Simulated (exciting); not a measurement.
# The I L₃ absorption edge of MgI₂: the core exciton

MgI₂, trigonal, space group P3̄m1 (No. 164), a = 4.140 Å and c = 6.880 Å. The absorbing I atom has three Mg at 2.94 Å as nearest neighbours. The all-electron program exciting solved the Bethe–Salpeter equation for the I L₃ edge on PBE bands, with 35 empty bands on 4 × 4 × 2 k-points and a Lorentzian half width of 1.54 eV. The curves differ in how much of the interaction between the excited electron and the core hole they keep.

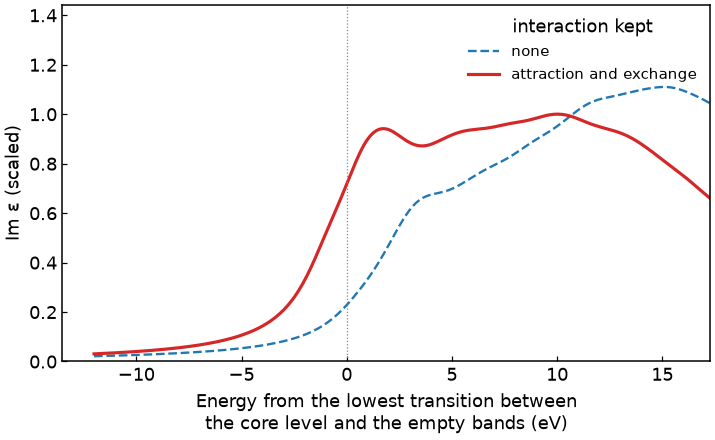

In the range drawn the curve without any interaction is highest at 15.1 eV, the one with the full interaction at 1.7 and 10.0 eV. Of the absorption drawn, the part below 3 eV rises from 13 to 27 %: the attraction between the electron and the hole moves weight down. The first bright line lies 1.0 eV below the plot's zero: there the electron is bound to the core hole, though the broadening merges the line with its neighbours. On 32 k-points such energies aren't converged. Leaving out the exchange part of the interaction changes the curve by at most 1 % of its height. With 32 k-points the small features at higher energy aren't all real. Absolute edge energies aren't given, since Kohn–Sham levels miss them by far.

Values given without a source come from calculations.

Wall times in the study that this comes from, which may hold more runs than are used here (exciting, PBE, LAPW, MgI2, 3 atoms, k-mesh 4×4×2), on shared hosts:

| run | empty bands | hardware | runs | wall time |
| --- | --- | --- | --- | --- |
| SCF | – | 2 MPI ranks of Arm Neoverse V1 | 2 | 27 s each |
| core-level BSE | 35 | 2 MPI ranks of Arm Neoverse V1 | 1 | 24 min |
| independent-particle core spectrum, from stored matrix elements | 35 | 2 threads of Arm Neoverse V1 | 1 | 1.5 s |
| core-level BSE without exchange, from stored matrix elements | 35 | 2 threads of Arm Neoverse V1 | 1 | 81 s |

Each time is that of one step. Some steps read the files of earlier runs, which need not all be listed here.
